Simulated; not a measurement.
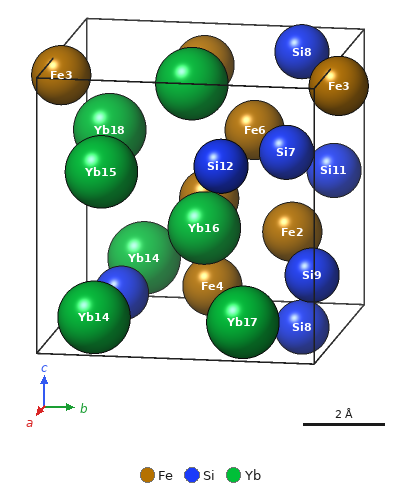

**Figure 1.** The structure as given in the input (spheres-only view of the cell of the calculation, seen slightly off an axis; atoms are numbered from 1 in the order of the input). An atom can appear more than once, as a periodic image.

## Geometry relaxation of YbFeSi (part 1 of 3)

The run: geometry relaxation of YbFeSi (disordered cell, 18 atoms in the cell). Method and program: DFT PBE, scalar-relativistic, plane waves, PAW, no spin polarisation.

The structure derives from a Materials Project entry. It belongs to a series of runs on one base structure; here: the quenched cell relaxed, volume free. Figures and captions count atoms from 1; the log counts them from 0 in places.

## Input
```yaml
crystal:
  lattice:
    - [6.9890111036, 0.0, 0.0]
    - [0.0, 6.9890111036, 0.0]
    - [0.0, 0.0, 6.9890111036]
  atoms:
    - { symbol: Fe, position: [0.0688346383, 0.437208996, 0.8625542506] }
    - { symbol: Fe, position: [0.2866989067, 0.7926513967, 0.3184720314] }
    - { symbol: Fe, position: [0.6006110192, 0.0166478676, 0.9245716525] }
    - { symbol: Fe, position: [0.261164523, 0.4999695925, 0.1044022995] }
    - { symbol: Fe, position: [0.2146681124, 0.480208196, 0.4122790178] }
    - { symbol: Fe, position: [0.252503681, 0.6508117468, 0.674930605] }
    - { symbol: Si, position: [0.5651953739, 0.8216169931, 0.6681188938] }
    - { symbol: Si, position: [0.3003339373, 0.8298230347, 0.976598958] }
    - { symbol: Si, position: [0.5953020743, 0.919772284, 0.232625059] }
    - { symbol: Si, position: [0.4018394287, 0.1980952616, 0.0973936167] }
    - { symbol: Si, position: [0.0442354446, 0.8994051149, 0.4928241638] }
    - { symbol: Si, position: [0.9012173491, 0.6466424622, 0.683204141] }
    - { symbol: Yb, position: [0.590207289, 0.485531684, 0.9097466813] }
    - { symbol: Yb, position: [0.9696994055, 0.2015143439, 0.1322663318] }
    - { symbol: Yb, position: [0.805277615, 0.1984715903, 0.6249514083] }
    - { symbol: Yb, position: [0.6016872551, 0.5324495413, 0.3898704432] }
    - { symbol: Yb, position: [0.9448545477, 0.7332452591, 0.129446992] }
    - { symbol: Yb, position: [0.3130502185, 0.1396980246, 0.6693420868] }
basis:
  ecutwfc: 420
kpoints:
  mp_grid: { grid: [1, 1, 1] }
hamiltonian:
  xc: pbe
scf:
  occupations: { method: gaussian, width: 0.05 }
output:
  forces: true
  stress: true
  eigenvalues: true
relax:
  adjacent_minimum: "off"
  f_tol: 0.05
  max_steps: 45
  cell: { stress_tol: 0.3, fix: [shape] }
```

Launch command:
```bash
dft run input.yaml --threads 8 --pin off --max-ram 14336MiB --backend cpu --events-out ev --progress --plain --runs-dir out
```

## Log
```
Engine: dft, x86_64-unknown-linux-gnu
Pseudopotentials: kind: paw
Pseudopotential: Fe, paw, valence charge 16, recommended cutoff 420 eV (normal), Fe.paw
Pseudopotential: Si, paw, valence charge 4, recommended cutoff 420 eV (normal), Si.paw
Pseudopotential: Yb, paw, valence charge 24, recommended cutoff 420 eV (normal), Yb.paw
Functional definition: PBE
  parameter kappa = 0.804
  parameter beta = 0.06672455060314922
  exchange = pbe_x(kappa = kappa, mu = beta*pi^2/3)
  correlation = pbe_c(beta = beta)
Crystal: 18 atoms, lattice volume = 341.387 Å³
Basis set: ecut = 420 eV, 6667 PW (Γ), exchange–correlation on 96×96×96 points (8 copies of the dense FFT grid, shifted against one another)
Bands: 159, of which v1, the nominal top of the filled ones, is band 132 counted from 1 (131 counted from 0)
Symmetry: 1 space group operations
Space group: P1 (ITA 1), of the structure as read, at distance tolerance 7.0e-5 Å
k-points: 1
Non-local potential: Fe, projectors of the file, l = 0: 3, l = 1: 2, l = 2: 3, l = 3: 1
Non-local potential: Si, projectors of the file, l = 0: 2, l = 1: 2, l = 2: 2
Non-local potential: Yb, projectors of the file, l = 0: 3, l = 1: 2, l = 2: 2, l = 3: 3
PAW form: soft (Blöchl's): semilocal exchange-correlation on the pseudo side does not see the compensation charge
PAW one-centre angular grid: Fe, 590 points (default); XC on 64 Gauss nodes
PAW one-centre angular grid: Si, 110 points (default); XC on 64 Gauss nodes
PAW one-centre angular grid: Yb, 590 points (default); XC on 64 Gauss nodes
Initial density: superposition of atomic densities (neutral atoms: chi_scale 0, normalization atom), corrected by the library's trained network
Initial wavefunctions: pseudopotential atomic-orbital guess
Functional: x = pbe(κ = 0.804, μ = 0.2195149727645171), c = pbe(β = 0.06672455060314922)
SCF iter   1: F=—  HF=-113468.652760 eV  |F-HF|=—  |Δ(HF+E_count)|=         —  Δρ=4.17e-2  dr2=6.66e0  ethr=1.77e-3  ⟨swp⟩=6.0  Hψ=680  notcnv=0  defer=7
preconditioner: auto → Resta (q_TF=auto, 2.614 Å⁻¹)  ε∞=15.7  [insulator: Δε(μ)=0.128 eV  Ē_g=7.499 eV  σ=0.050 eV  W_gap=0.93  n_scr=92 (ndim 8)  ℏωp=28.7 eV  f_vac=0.000  D(μ)=8.84/eV (n_scr^D=56)  ε∞_Penn≈15.7]
SCF iter   2: F=—  HF=-113468.328219 eV  |F-HF|=—  |Δ(HF+E_count)|=   3.25e-1  Δρ=2.10e-2  dr2=1.67e0  ethr=1.77e-3  ⟨swp⟩=2.0  Hψ=190  notcnv=0  defer=16
preconditioner: auto → Kerker (q_TF=auto, 2.614 Å⁻¹)  [metal: Δε(μ)=0.028 eV  Ē_g=7.418 eV  σ=0.050 eV  W_gap=0.30  n_scr=92 (ndim 8)  ℏωp=28.7 eV  f_vac=0.000  D(μ)=47.06/eV (n_scr^D=738)]
SCF iter   3: F=—  HF=-113468.274702 eV  |F-HF|=—  |Δ(HF+E_count)|=   5.35e-2  Δρ=1.10e-2  dr2=5.82e-1  ethr=6.33e-4  ⟨swp⟩=2.0  Hψ=146  notcnv=0  defer=19
SCF iter   4: F=—  HF=-113468.244056 eV  |F-HF|=—  |Δ(HF+E_count)|=   3.06e-2  Δρ=1.27e-2  dr2=5.78e-1  ethr=2.20e-4  ⟨swp⟩=4.0  Hψ=282  notcnv=0  defer=19
SCF iter   5: F=—  HF=-113468.235642 eV  |F-HF|=—  |Δ(HF+E_count)|=   8.41e-3  Δρ=4.97e-3  dr2=7.99e-2  ethr=2.19e-4  ⟨swp⟩=1.0  Hψ=140  notcnv=0  defer=19
SCF iter   6: F=—  HF=-113468.231899 eV  |F-HF|=—  |Δ(HF+E_count)|=   3.74e-3  Δρ=1.17e-3  dr2=6.61e-3  ethr=3.03e-5  ⟨swp⟩=1.0  Hψ=140  notcnv=0  defer=19
SCF iter   7: F=—  HF=-113468.231549 eV  |F-HF|=—  |Δ(HF+E_count)|=   3.50e-4  Δρ=5.47e-4  dr2=1.70e-3  ethr=2.50e-6  ⟨swp⟩=2.0  Hψ=193  notcnv=0  defer=19
SCF iter   8: F=—  HF=-113468.231583 eV  |F-HF|=—  |Δ(HF+E_count)|=   3.35e-5  Δρ=3.99e-4  dr2=5.00e-4  ethr=6.44e-7  ⟨swp⟩=2.0  Hψ=243  notcnv=0  defer=19
SCF iter   9: F=—  HF=-113468.231507 eV  |F-HF|=—  |Δ(HF+E_count)|=   7.64e-5  Δρ=1.69e-4  dr2=1.38e-4  ethr=1.89e-7  ⟨swp⟩=2.0  Hψ=270  notcnv=0  defer=19
SCF iter  10: F=—  HF=-113468.231512 eV  |F-HF|=—  |Δ(HF+E_count)|=   5.66e-6  Δρ=9.01e-5  dr2=4.70e-5  ethr=5.22e-8  ⟨swp⟩=2.0  Hψ=150  notcnv=0  defer=19
SCF iter  11: F=—  HF=-113468.231473 eV  |F-HF|=—  |Δ(HF+E_count)|=   3.89e-5  Δρ=7.71e-5  dr2=1.98e-5  ethr=1.78e-8  ⟨swp⟩=2.0  Hψ=255  notcnv=0  defer=19
SCF iter  12: F=—  HF=-113468.231471 eV  |F-HF|=—  |Δ(HF+E_count)|=   2.08e-6  Δρ=4.55e-5  dr2=7.54e-6  ethr=7.51e-9  ⟨swp⟩=2.0  Hψ=269  notcnv=0  defer=19
SCF iter  13: F=—  HF=-113468.231471 eV  |F-HF|=—  |Δ(HF+E_count)|=   1.31e-7  Δρ=1.44e-5  dr2=1.13e-6  ethr=2.86e-9  ⟨swp⟩=2.0  Hψ=143  notcnv=0  defer=19
SCF iter  14: F=—  HF=-113468.231471 eV  |F-HF|=—  |Δ(HF+E_count)|=   1.50e-7  Δρ=1.03e-5  dr2=3.47e-7  ethr=4.29e-10  ⟨swp⟩=2.0  Hψ=245  notcnv=0  defer=19
SCF iter  15: F=—  HF=-113468.231471 eV  |F-HF|=—  |Δ(HF+E_count)|=   4.47e-8  Δρ=7.26e-6  dr2=1.42e-7  ethr=1.31e-10  ⟨swp⟩=2.0  Hψ=269  notcnv=0  defer=19
SCF iter  16: F=-113468.231471 eV  HF=-113468.231471 eV  |F-HF|=4.41e-8  |Δ(HF+E_count)|=  6.55e-10  Δρ=3.35e-6  dr2=4.20e-8  ethr=3.79e-11  ⟨swp⟩=12.0  Hψ=876  notcnv=0
SCF 1 converged in 16 iterations: F = -113468.231471 eV  dr2 = 4.20e-8
  greatest PAW one-centre occupation: 1.001 electrons in one spin orbital (limit 2), on the Fe atom at site 0 (counted from 0), in its partial waves of l = 1
relax step   1: F+E_penalty+E_count = -113468.23147140 eV  Δ(F+E_penalty+E_count) = +0.000e0 eV  max|allowed force component| = 9.907e-1 eV/Å  Δτ_max = 0.0000 Å  P = -2.356 GPa  Ω = 341.387 Å³  fix = [alpha, beta, gamma, b/a, c/a]  reactions: b/a -1.379, c/a +0.054 GPa; alpha +1.331, beta +0.512, gamma -0.039 GPa/rad  (16 SCF iters, dr2 threshold 1.00e-7 eV, accepted)
Crystal: 18 atoms, lattice volume = 329.285 Å³
Basis set: ecut = 420 eV, 6451 PW (Γ), exchange–correlation on 96×96×96 points (8 copies of the dense FFT grid, shifted against one another)
Initial density: handed on by an earlier stage of this run
Initial wavefunctions: those handed on with the density
SCF iter   1: F=—  HF=-113469.492418 eV  |F-HF|=—  |Δ(HF+E_count)|=         —  Δρ=6.13e-2  dr2=1.49e1  ethr=3.10e-3  ⟨swp⟩=7.0  Hψ=563  notcnv=0  defer=3
preconditioner: auto → Kerker (q_TF=auto, 2.630 Å⁻¹)  [metal: Δε(μ)=0.042 eV  Ē_g=7.467 eV  σ=0.050 eV  W_gap=0.40  n_scr=92 (ndim 8)  ℏωp=29.2 eV  f_vac=0.000  D(μ)=88.37/eV (n_scr^D=1862)]
SCF iter   2: F=—  HF=-113469.322638 eV  |F-HF|=—  |Δ(HF+E_count)|=   1.70e-1  Δρ=3.50e-2  dr2=4.68e0  ethr=3.10e-3  ⟨swp⟩=1.0  Hψ=183  notcnv=0  defer=5
preconditioner: auto → Resta (q_TF=auto, 2.630 Å⁻¹)  ε∞=16.3  [insulator: Δε(μ)=0.057 eV  Ē_g=7.473 eV  σ=0.050 eV  W_gap=0.58  n_scr=92 (ndim 8)  ℏωp=29.2 eV  f_vac=0.000  D(μ)=54.94/eV (n_scr^D=924)  ε∞_Penn≈16.3]
SCF iter   3: F=—  HF=-113469.304161 eV  |F-HF|=—  |Δ(HF+E_count)|=   1.85e-2  Δρ=4.58e-2  dr2=8.04e0  ethr=1.77e-3  ⟨swp⟩=2.0  Hψ=146  notcnv=0  defer=16
SCF iter   4: F=—  HF=-113469.186521 eV  |F-HF|=—  |Δ(HF+E_count)|=   1.18e-1  Δρ=9.33e-3  dr2=2.51e-1  ethr=1.77e-3  ⟨swp⟩=2.0  Hψ=146  notcnv=0  defer=16
SCF iter   5: F=—  HF=-113469.140289 eV  |F-HF|=—  |Δ(HF+E_count)|=   4.62e-2  Δρ=5.65e-3  dr2=1.25e-1  ethr=9.52e-5  ⟨swp⟩=3.0  Hψ=275  notcnv=0  defer=19
SCF iter   6: F=—  HF=-113469.130639 eV  |F-HF|=—  |Δ(HF+E_count)|=   9.65e-3  Δρ=2.98e-3  dr2=3.65e-2  ethr=4.75e-5  ⟨swp⟩=1.0  Hψ=140  notcnv=0  defer=19
SCF iter   7: F=—  HF=-113469.129971 eV  |F-HF|=—  |Δ(HF+E_count)|=   6.67e-4  Δρ=1.55e-3  dr2=9.11e-3  ethr=1.38e-5  ⟨swp⟩=1.0  Hψ=140  notcnv=0  defer=19
SCF iter   8: F=—  HF=-113469.130133 eV  |F-HF|=—  |Δ(HF+E_count)|=   1.62e-4  Δρ=7.04e-4  dr2=1.84e-3  ethr=3.45e-6  ⟨swp⟩=3.0  Hψ=274  notcnv=0  defer=19
SCF iter   9: F=—  HF=-113469.130013 eV  |F-HF|=—  |Δ(HF+E_count)|=   1.20e-4  Δρ=5.79e-4  dr2=1.15e-3  ethr=6.98e-7  ⟨swp⟩=1.0  Hψ=140  notcnv=0  defer=19
SCF iter  10: F=—  HF=-113469.129934 eV  |F-HF|=—  |Δ(HF+E_count)|=   7.89e-5  Δρ=4.42e-4  dr2=7.15e-4  ethr=4.34e-7  ⟨swp⟩=1.0  Hψ=159  notcnv=0  defer=19
SCF iter  11: F=—  HF=-113469.129922 eV  |F-HF|=—  |Δ(HF+E_count)|=   1.21e-5  Δρ=3.32e-4  dr2=4.08e-4  ethr=2.71e-7  ⟨swp⟩=1.0  Hψ=140  notcnv=0  defer=19
SCF iter  12: F=—  HF=-113469.129902 eV  |F-HF|=—  |Δ(HF+E_count)|=   2.04e-5  Δρ=7.51e-5  dr2=1.78e-5  ethr=1.55e-7  ⟨swp⟩=2.0  Hψ=167  notcnv=0  defer=19
SCF iter  13: F=—  HF=-113469.129900 eV  |F-HF|=—  |Δ(HF+E_count)|=   1.78e-6  Δρ=4.92e-5  dr2=9.43e-6  ethr=6.73e-9  ⟨swp⟩=2.0  Hψ=271  notcnv=0  defer=19
SCF iter  14: F=-113469.129898 eV  HF=-113469.129900 eV  |F-HF|=1.18e-6  |Δ(HF+E_count)|=   2.85e-7  Δρ=1.63e-5  dr2=1.02e-6  ethr=6.82e-10  ⟨swp⟩=13.0  Hψ=1064  notcnv=0
SCF 2 converged in 14 iterations: F = -113469.129898 eV  dr2 = 1.02e-6
  greatest PAW one-centre occupation: 1.000 electrons in one spin orbital (limit 2), on the Fe atom at site 0 (counted from 0), in its partial waves of l = 1
relax step   2: F+E_penalty+E_count = -113469.12989837 eV  Δ(F+E_penalty+E_count) = -8.984e-1 eV  max|allowed force component| = 8.449e-1 eV/Å  Δτ_max = 0.1971 Å  P = -0.688 GPa  Ω = 329.285 Å³  energy of the carried Pulay correction = +3.740e-3 eV  fix = [alpha, beta, gamma, b/a, c/a]  reactions: b/a -1.185, c/a -0.294 GPa; alpha +1.191, beta +0.277, gamma +0.522 GPa/rad  (14 SCF iters, dr2 threshold 1.80e-6 eV, accepted)
[... from here on the SCF iterations and repeated set-up lines of each step are left out, up to the last step ...]
SCF 3 converged in 14 iterations: F = -113469.685959 eV  dr2 = 7.42e-7
relax step   3: F+E_penalty+E_count = -113469.68595892 eV  Δ(F+E_penalty+E_count) = -5.561e-1 eV  max|allowed force component| = 8.572e-1 eV/Å  Δτ_max = 0.2000 Å  P = +0.042 GPa  Ω = 323.252 Å³  energy of the carried Pulay correction = +5.655e-3 eV  fix = [alpha, beta, gamma, b/a, c/a]  reactions: b/a -0.975, c/a -0.509 GPa; alpha +0.477, beta -0.252, gamma -0.178 GPa/rad  (14 SCF iters, dr2 threshold 1.80e-6 eV, accepted)
SCF 4 converged in 10 iterations: F = -113470.065530 eV  dr2 = 1.19e-6
relax step   4: F+E_penalty+E_count = -113470.06553045 eV  Δ(F+E_penalty+E_count) = -3.796e-1 eV  max|allowed force component| = 4.517e-1 eV/Å  Δτ_max = 0.1950 Å  P = +0.265 GPa  Ω = 320.544 Å³  energy of the carried Pulay correction = +6.526e-3 eV  fix = [alpha, beta, gamma, b/a, c/a]  reactions: b/a -1.178, c/a -0.324 GPa; alpha -0.274, beta -0.540, gamma -0.240 GPa/rad  (10 SCF iters, dr2 threshold 1.80e-6 eV, accepted)
SCF 5 converged in 10 iterations: F = -113470.434901 eV  dr2 = 1.00e-6
relax step   5: F+E_penalty+E_count = -113470.43490074 eV  Δ(F+E_penalty+E_count) = -3.694e-1 eV  max|allowed force component| = 5.307e-1 eV/Å  Δτ_max = 0.2000 Å  P = +0.135 GPa  Ω = 318.678 Å³  energy of the carried Pulay correction = +7.130e-3 eV  fix = [alpha, beta, gamma, b/a, c/a]  reactions: b/a -1.332, c/a +0.184 GPa; alpha -0.864, beta -0.734, gamma -0.499 GPa/rad  (10 SCF iters, dr2 threshold 1.80e-6 eV, accepted)
SCF 6 converged in 10 iterations: F = -113470.803565 eV  dr2 = 2.37e-7
relax step   6: F+E_penalty+E_count = -113470.80356477 eV  Δ(F+E_penalty+E_count) = -3.687e-1 eV  max|allowed force component| = 4.299e-1 eV/Å  Δτ_max = 0.1951 Å  P = +0.501 GPa  Ω = 316.390 Å³  energy of the carried Pulay correction = +7.876e-3 eV  fix = [alpha, beta, gamma, b/a, c/a]  reactions: b/a -1.604, c/a +0.714 GPa; alpha -1.343, beta -0.805, gamma -0.828 GPa/rad  (10 SCF iters, dr2 threshold 1.80e-6 eV, accepted)
SCF 7 converged in 9 iterations: F = -113470.871514 eV  dr2 = 1.51e-6
relax step   7: F+E_penalty+E_count = -113470.87151376 eV  Δ(F+E_penalty+E_count) = -6.795e-2 eV  max|allowed force component| = 7.334e-1 eV/Å  Δτ_max = 0.1920 Å  P = +0.355 GPa  Ω = 317.376 Å³  energy of the carried Pulay correction = +7.554e-3 eV  fix = [alpha, beta, gamma, b/a, c/a]  reactions: b/a -2.155, c/a +1.278 GPa; alpha -1.145, beta -0.738, gamma -0.929 GPa/rad  (9 SCF iters, dr2 threshold 1.80e-6 eV, accepted)
SCF 8 converged in 9 iterations: F = -113470.897193 eV  dr2 = 7.32e-7
relax step   8: F+E_penalty+E_count = -113470.89719297 eV  Δ(F+E_penalty+E_count) = -2.568e-2 eV  max|allowed force component| = 1.058e0 eV/Å  Δτ_max = 0.1816 Å  P = +0.766 GPa  Ω = 318.006 Å³  energy of the carried Pulay correction = +7.349e-3 eV  fix = [alpha, beta, gamma, b/a, c/a]  reactions: b/a -2.982, c/a +1.541 GPa; alpha -1.488, beta -0.981, gamma -0.841 GPa/rad  (9 SCF iters, dr2 threshold 1.80e-6 eV, accepted)
SCF 9 converged in 10 iterations: F = -113471.155155 eV  dr2 = 2.50e-7
relax step   9: F+E_penalty+E_count = -113471.15515476 eV  Δ(F+E_penalty+E_count) = -2.580e-1 eV  max|allowed force component| = 5.616e-1 eV/Å  Δτ_max = 0.2000 Å  P = +0.465 GPa  Ω = 319.459 Å³  energy of the carried Pulay correction = +6.877e-3 eV  fix = [alpha, beta, gamma, b/a, c/a]  reactions: b/a -2.697, c/a +1.653 GPa; alpha -1.707, beta -0.348, gamma -0.230 GPa/rad  (10 SCF iters, dr2 threshold 1.80e-6 eV, accepted)
SCF 10 converged in 9 iterations: F = -113471.253211 eV  dr2 = 8.28e-7
relax step  10: F+E_penalty+E_count = -113471.25321064 eV  Δ(F+E_penalty+E_count) = -9.806e-2 eV  max|allowed force component| = 3.713e-1 eV/Å  Δτ_max = 0.1826 Å  P = +0.143 GPa  Ω = 321.011 Å³  energy of the carried Pulay correction = +6.375e-3 eV  fix = [alpha, beta, gamma, b/a, c/a]  reactions: b/a -2.350, c/a +1.417 GPa; alpha -2.115, beta +0.516, gamma +0.378 GPa/rad  (9 SCF iters, dr2 threshold 1.80e-6 eV, accepted)
SCF 11 converged in 9 iterations: F = -113470.998055 eV  dr2 = 1.10e-6
relax step  11: F+E_penalty+E_count = -113470.99805538 eV  Δ(F+E_penalty+E_count) = +2.552e-1 eV  max|allowed force component| = 8.028e-1 eV/Å  Δτ_max = 0.2000 Å  P = +0.272 GPa  Ω = 322.713 Å³  energy of the carried Pulay correction = +5.828e-3 eV  fix = [alpha, beta, gamma, b/a, c/a]  (9 SCF iters, dr2 threshold 1.80e-6 eV, rejected (line search))
SCF 12 converged in 12 iterations: F = -113471.321457 eV  dr2 = 3.39e-9
relax step  12: F+E_penalty+E_count = -113471.32145654 eV  Δ(F+E_penalty+E_count) = -6.825e-2 eV  max|allowed force component| = 1.904e-1 eV/Å  Δτ_max = 0.0972 Å  P = -0.246 GPa  Ω = 322.539 Å³  energy of the carried Pulay correction = +5.884e-3 eV  fix = [alpha, beta, gamma, b/a, c/a]  reactions: b/a -2.242, c/a +1.045 GPa; alpha -2.057, beta +0.981, gamma +0.594 GPa/rad  (12 SCF iters, accepted)
SCF 13 converged in 8 iterations: F = -113471.330381 eV  dr2 = 8.17e-7
relax step  13: F+E_penalty+E_count = -113471.33038104 eV  Δ(F+E_penalty+E_count) = -8.924e-3 eV  max|allowed force component| = 1.082e-1 eV/Å  Δτ_max = 0.1000 Å  P = -0.009 GPa  Ω = 321.796 Å³  energy of the carried Pulay correction = +6.122e-3 eV  fix = [alpha, beta, gamma, b/a, c/a]  reactions: b/a -2.340, c/a +0.624 GPa; alpha -1.918, beta +1.051, gamma +0.761 GPa/rad  (8 SCF iters, dr2 threshold 1.80e-6 eV, accepted)
SCF 14 converged in 8 iterations: F = -113471.341183 eV  dr2 = 1.94e-7
```

The PBE cell relaxation behind this (18 atoms in its input) needed 15 s on 8 threads of Intel Xeon Platinum 8488C (Sapphire Rapids), with a peak memory of 0.63 GiB. The host was shared, so the time is rough. The program was a development build.
